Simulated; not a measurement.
# Re: a two-dimensional strain map, part 3 of 3

The task, for Re: map the energy over biaxial and axial strain.

DFT r2SCAN, scalar-relativistic, plane waves, PAW. Earlier steps stand in the parts before.

## 22. At p = 0.050, q = -0.025

input.yaml

```yaml
crystal:
  lattice:
    - [0.0, 2.07375, 1.925625]
    - [2.07375, 0.0, 1.925625]
    - [2.07375, 2.07375, 0.0]
  atoms:
    - { symbol: Re, position: [0.0, 0.0, 0.0] }
basis:
  ecutwfc: 500
kpoints:
  mp_grid: { grid: [20, 20, 20] }
hamiltonian:
  xc: r2scan
scf:
  occupations: { method: gaussian, width: 0.15 }
output:
  forces: true
  stress: true
  eigenvalues: true
  write_density: true
  write_potential: true
  elf: true
  volumetric_format: npy
```

On the command line:

```console
dft run input.yaml --threads 1 --pin off --max-ram 2560MiB --backend cpu --events-out ev --progress --plain --runs-dir out
```

Standard output, cut to the lines that bear on the results:

```text
[...]
SCF converged after 6 iterations
Free energy (F): -10880.501311 eV
[...]
E sigma→0 (E₀):  -10880.496107 eV
Entropy (-TS):   -0.010409 eV (-10.409 meV/atom)
Fermi energy:    20.997468 eV
[...]
--- Forces (eV/Å), atoms counted from 1 ---
  atom   1  Re     0.00000000     0.00000000    -0.00000000
[...]
--- Stress (GPa, compression-positive) ---
      -38.502925       0.000000       0.000000
        0.000000     -38.502925       0.000000
        0.000000       0.000000     -25.293985
  P = ⅓ Tr σ = -34.0999 GPa (-340.999 kbar)
--- Band table (eV; the first three rows and the last of 641) ---
  k-point 0: bands = ["-61.1529", "-21.9162", "-21.9162", "-21.9016", "11.1063", "18.9546", "18.9546", "19.9362", "21.4533", "22.6748", "34.5706", "39.0709"]
[...]
```

It took 9.2 s on 1 thread of Oxide Virtual Turin-like (Zen 5), shared host; peak memory 0.5 GiB.

Axes a, b and c in the maps are those of this run's conventional cell (a, b, c = 2.933, 2.933, 3.851 Å).

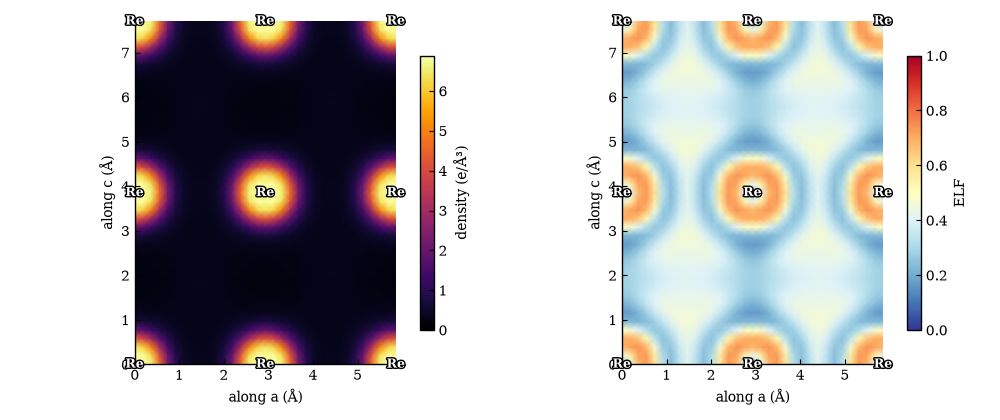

Density (left) and ELF (right) in a lattice plane of the grid's cell (edges 2.93 and 3.85 Å, at 0.000 of the third edge), which holds Re. Only atoms in the plane are labelled. Both are smooth fields of the valence electrons: close to the nuclei they are not physical.

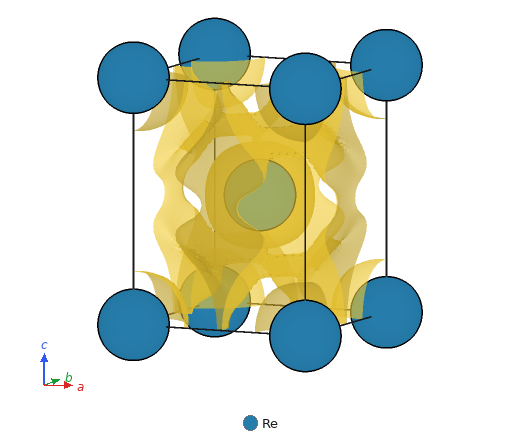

Surface of ELF = 0.40, drawn in one cell.

Outside the cores ELF peaks at 0.46 between the atoms, 1.8 Å from Re.

## 23. p = 0.050, q = 0.025

input.yaml

```yaml
crystal:
  lattice:
    - [0.0, 2.07375, 2.024375]
    - [2.07375, 0.0, 2.024375]
    - [2.07375, 2.07375, 0.0]
  atoms:
    - { symbol: Re, position: [0.0, 0.0, 0.0] }
basis:
  ecutwfc: 500
kpoints:
  mp_grid: { grid: [20, 20, 20] }
hamiltonian:
  xc: r2scan
scf:
  occupations: { method: gaussian, width: 0.15 }
output:
  forces: true
  stress: true
  eigenvalues: true
```

On the command line:

```console
dft run input.yaml --threads 1 --pin off --max-ram 2560MiB --backend cpu --events-out ev --progress --plain --runs-dir out
```

Standard output, cut to the lines that bear on the results:

```text
[...]
SCF converged after 6 iterations
Free energy (F): -10880.324009 eV
[...]
E sigma→0 (E₀):  -10880.318889 eV
Entropy (-TS):   -0.010239 eV (-10.239 meV/atom)
Fermi energy:    19.732452 eV
[...]
--- Forces (eV/Å), atoms counted from 1 ---
  atom   1  Re     0.00000000     0.00000000     0.00000000
[...]
--- Stress (GPa, compression-positive) ---
      -45.625914       0.000000       0.000000
        0.000000     -45.625914      -0.000000
        0.000000       0.000000     -41.157351
  P = ⅓ Tr σ = -44.1364 GPa (-441.364 kbar)
--- Band table (eV; the first three rows and the last of 641) ---
  k-point 0: bands = ["-62.4283", "-23.2378", "-23.2378", "-23.2293", "10.2124", "18.0155", "18.0155", "18.3263", "20.5909", "20.9812", "33.2339", "38.1048"]
[...]
```

Run time: 7 s. Hardware: 1 thread of Oxide Virtual Turin-like (Zen 5), shared host; peak memory 0.54 GiB.

## 24. Point p = -0.025, q = -0.025

input.yaml: that of step 23 with these lines changed.

```diff
@@ -2,5 +2,5 @@
   lattice:
-    - [0.0, 2.07375, 2.024375]
-    - [2.07375, 0.0, 2.024375]
-    - [2.07375, 2.07375, 0.0]
+    - [0.0, 1.925625, 1.925625]
+    - [1.925625, 0.0, 1.925625]
+    - [1.925625, 1.925625, 0.0]
   atoms:
@@ -19 +19,5 @@
   eigenvalues: true
+  write_density: true
+  write_potential: true
+  elf: true
+  volumetric_format: npy
```

On the command line:

```console
dft run input.yaml --threads 1 --pin off --max-ram 2560MiB --backend cpu --events-out ev --progress --plain --runs-dir out
```

Standard output, cut to the lines that bear on the results:

```text
[...]
SCF converged after 6 iterations
Free energy (F): -10880.737812 eV
[...]
E sigma→0 (E₀):  -10880.733557 eV
Entropy (-TS):   -0.008508 eV (-8.508 meV/atom)
Fermi energy:    24.982991 eV
[...]
--- Forces (eV/Å), atoms counted from 1 ---
  atom   1  Re     0.00000000     0.00000000    -0.00000000
[...]
--- Stress (GPa, compression-positive) ---
       13.340107      -0.000000       0.000000
       -0.000000      13.340107      -0.000000
        0.000000      -0.000000      13.340107
  P = ⅓ Tr σ = 13.3401 GPa (133.401 kbar)
--- Band table (eV; the first three rows and the last of 256) ---
  k-point 0: bands = ["-57.0672", "-17.6247", "-17.6247", "-17.6247", "14.0947", "22.8495", "22.8495", "22.8495", "26.4148", "26.4148", "38.4517", "44.6211"]
[...]
```

Run time: 3.5 s. Hardware: 1 thread of Oxide Virtual Turin-like (Zen 5), shared host; peak memory 0.42 GiB.

The maps below are laid out on this run's own conventional cell (a, b, c = 3.851, 3.851, 3.851 Å).

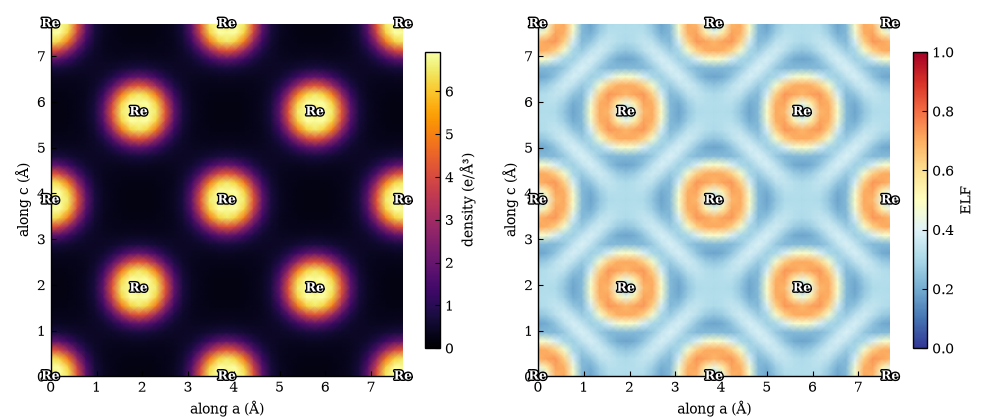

Density (left) and ELF (right) in a lattice plane of the grid's cell (edges 3.85 and 3.85 Å, at 0.000 of the third edge), which holds Re. Only atoms in the plane are labelled. Both are smooth fields of the valence electrons: close to the nuclei they are not physical.

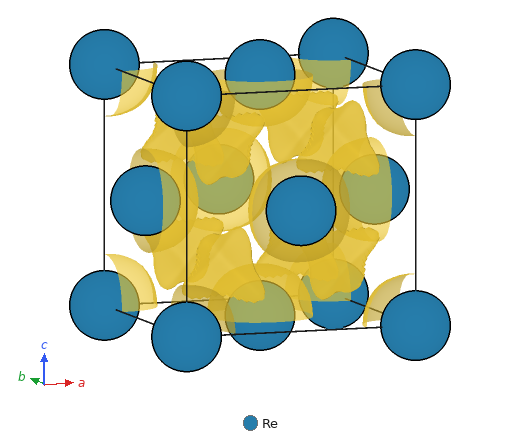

Surface of ELF = 0.41, drawn in one cell.

Maxima of ELF outside the ion cores: 0.47 between the atoms, 1.7 Å from Re.

## 25. p = -0.025, q = 0.025

input.yaml

```yaml
crystal:
  lattice:
    - [0.0, 1.925625, 2.024375]
    - [1.925625, 0.0, 2.024375]
    - [1.925625, 1.925625, 0.0]
  atoms:
    - { symbol: Re, position: [0.0, 0.0, 0.0] }
basis:
  ecutwfc: 500
kpoints:
  mp_grid: { grid: [20, 20, 20] }
hamiltonian:
  xc: r2scan
scf:
  occupations: { method: gaussian, width: 0.15 }
output:
  forces: true
  stress: true
  eigenvalues: true
```

On the command line:

```console
dft run input.yaml --threads 1 --pin off --max-ram 2560MiB --backend cpu --events-out ev --progress --plain --runs-dir out
```

Standard output, cut to the lines that bear on the results:

```text
Warning: RAYON_NUM_THREADS=1 ignored (pool sized by the plan → 1); use --threads N
[...]
[... 3 set-up lines as earlier in the session ...]
[...]
Crystal: 1 atoms, lattice volume = 15.013 Å³
Basis set: ecut = 500 eV, 371 PW (Γ), exchange–correlation on 96×96×80 points (64 copies of the dense FFT grid, shifted against one another)
[...]
--- Forces (eV/Å), atoms counted from 1 ---
  atom   1  Re    -0.00000000     0.00000000     0.00000000
[...]
--- Stress (GPa, compression-positive) ---
       -1.175482       0.000000      -0.000000
        0.000000      -1.175482       0.000000
       -0.000000      -0.000000     -16.504784
  P = ⅓ Tr σ = -6.2852 GPa (-62.852 kbar)
--- Band table (eV; the first three rows and the last of 641) ---
  k-point 0: bands = ["-58.5007", "-19.1634", "-19.1243", "-19.1243", "13.0249", "21.0790", "21.8659", "21.8659", "24.3434", "25.4132", "37.1076", "41.8128"]
[...]
```

Wall time 10 s (1 thread of Oxide Virtual Turin-like (Zen 5), shared host); peak memory 0.51 GiB.

## 26. Point p = 0.025, q = -0.025

input.yaml: that of step 25 with these lines changed.

```diff
@@ -2,5 +2,5 @@
   lattice:
-    - [0.0, 1.925625, 2.024375]
-    - [1.925625, 0.0, 2.024375]
-    - [1.925625, 1.925625, 0.0]
+    - [0.0, 2.024375, 1.925625]
+    - [2.024375, 0.0, 1.925625]
+    - [2.024375, 2.024375, 0.0]
   atoms:
```

On the command line:

```console
dft run input.yaml --threads 1 --pin off --max-ram 2560MiB --backend cpu --events-out ev --progress --plain --runs-dir out
```

Standard output, cut to the lines that bear on the results:

```text
Warning: RAYON_NUM_THREADS=1 ignored (pool sized by the plan → 1); use --threads N
[...]
[... 3 set-up lines as earlier in the session ...]
[...]
Crystal: 1 atoms, lattice volume = 15.783 Å³
Basis set: ecut = 500 eV, 395 PW (Γ), exchange–correlation on 96×96×96 points (64 copies of the dense FFT grid, shifted against one another)
[...]
--- Forces (eV/Å), atoms counted from 1 ---
  atom   1  Re    -0.00000000    -0.00000000     0.00000000
[...]
--- Stress (GPa, compression-positive) ---
      -25.958421       0.000000      -0.000000
        0.000000     -25.958421      -0.000000
       -0.000000      -0.000000     -14.877144
  P = ⅓ Tr σ = -22.2647 GPa (-222.647 kbar)
--- Band table (eV; the first three rows and the last of 641) ---
  k-point 0: bands = ["-59.8816", "-20.5904", "-20.5904", "-20.5754", "12.0177", "20.1497", "20.1497", "20.8575", "22.9742", "23.8810", "35.7671", "40.7844"]
[...]
```

Wall time 6.9 s (1 thread of Oxide Virtual Turin-like (Zen 5), shared host); peak memory 0.52 GiB.

## 27. p = 0.025, q = 0.025

input.yaml: that of step 26 with these lines changed.

```diff
@@ -2,4 +2,4 @@
   lattice:
-    - [0.0, 2.024375, 1.925625]
-    - [2.024375, 0.0, 1.925625]
+    - [0.0, 2.024375, 2.024375]
+    - [2.024375, 0.0, 2.024375]
     - [2.024375, 2.024375, 0.0]
```

On the command line:

```console
dft run input.yaml --threads 1 --pin off --max-ram 2560MiB --backend cpu --events-out ev --progress --plain --runs-dir out
```

Standard output, cut to the lines that bear on the results:

```text
[...]
SCF converged after 6 iterations
Free energy (F): -10880.531790 eV
[...]
E sigma→0 (E₀):  -10880.526951 eV
Entropy (-TS):   -0.009677 eV (-9.677 meV/atom)
Fermi energy:    20.923823 eV
[...]
--- Forces (eV/Å), atoms counted from 1 ---
  atom   1  Re    -0.00000000     0.00000000     0.00000000
[...]
--- Stress (GPa, compression-positive) ---
      -35.031750       0.000000      -0.000000
        0.000000     -35.031750       0.000000
        0.000000       0.000000     -35.031750
  P = ⅓ Tr σ = -35.0317 GPa (-350.317 kbar)
--- Band table (eV; the first three rows and the last of 256) ---
  k-point 0: bands = ["-61.2047", "-21.9656", "-21.9656", "-21.9656", "11.0707", "19.1974", "19.1974", "19.1974", "22.0694", "22.0694", "34.4282", "39.7923"]
[...]
```

It took 4.1 s on 1 thread of Oxide Virtual Turin-like (Zen 5), shared host; peak memory 0.43 GiB.

## 28. All points together

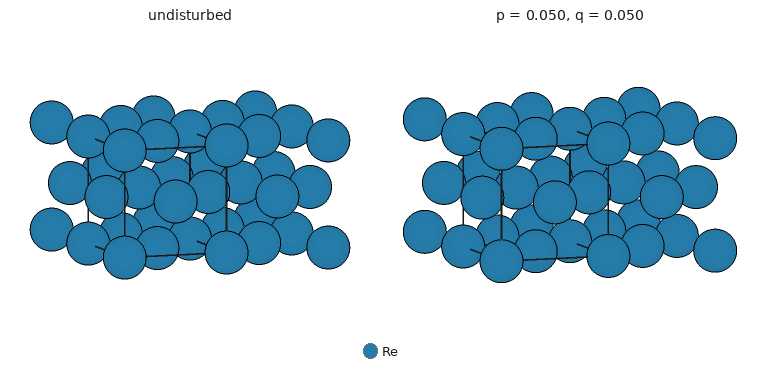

The undisturbed cell and the costliest point of the scan, at one scale, with neighbouring cells.

Energy above the undisturbed cell in meV/atom; points alike by symmetry are filled in, and a dash was not computed:

```csv
p \ q,-0.050,-0.025,0.000,0.025,0.050
-0.050,202.3,108.9,59.2,47.7,68.9
-0.025,36.6,-14.2,-26.1,-4.1,48.0
0.000,-9.2,-21.4,0.0,51.2,128.6
0.025,40.6,63.9,115.1,191.9,291.0
0.050,166.7,222.3,300.4,399.6,517.8
```

Pressure in GPa:

```
 p \ q  -0.050  -0.025  0.000  0.025  0.050
-0.050    54.1    39.2   26.4   15.2    5.6
-0.025    25.7    13.3    2.8   -6.3  -14.0
 0.000     3.3    -6.8  -15.4  -22.7  -28.9
 0.025   -14.1   -22.3  -29.2  -35.0  -39.9
 0.050   -27.6   -34.1  -39.6  -44.1  -47.9
```

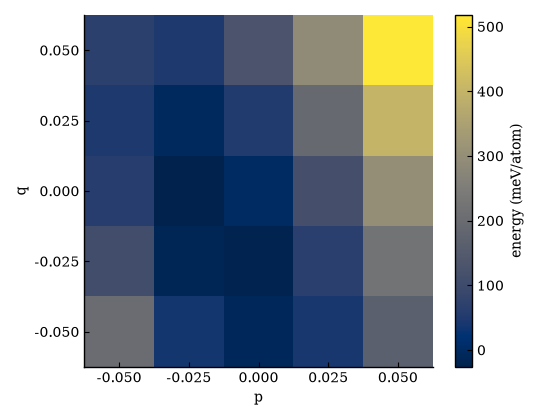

The energy map; blank cells were not computed.

## 29. What came out

What follows sums up all 3 parts.

| quantity | value |
| --- | --- |
| highest point | 517.8 meV/atom at (p, q) = (0.050, 0.050) |
| lowest point away from the origin | -26.1 meV/atom at (-0.025, 0.000) |

Of the points run, the lowest is (-0.025, 0.000), 26.1 meV/atom below the undisturbed cell, which was taken as given and not relaxed at this level. At |p| = |q| = 0.050, points where p and q have the same sign cost 360.1 meV/atom on average, those of opposite sign 117.8: stretching in the plane is cheaper with a contraction along z. Spin-orbit coupling is left out for Re.
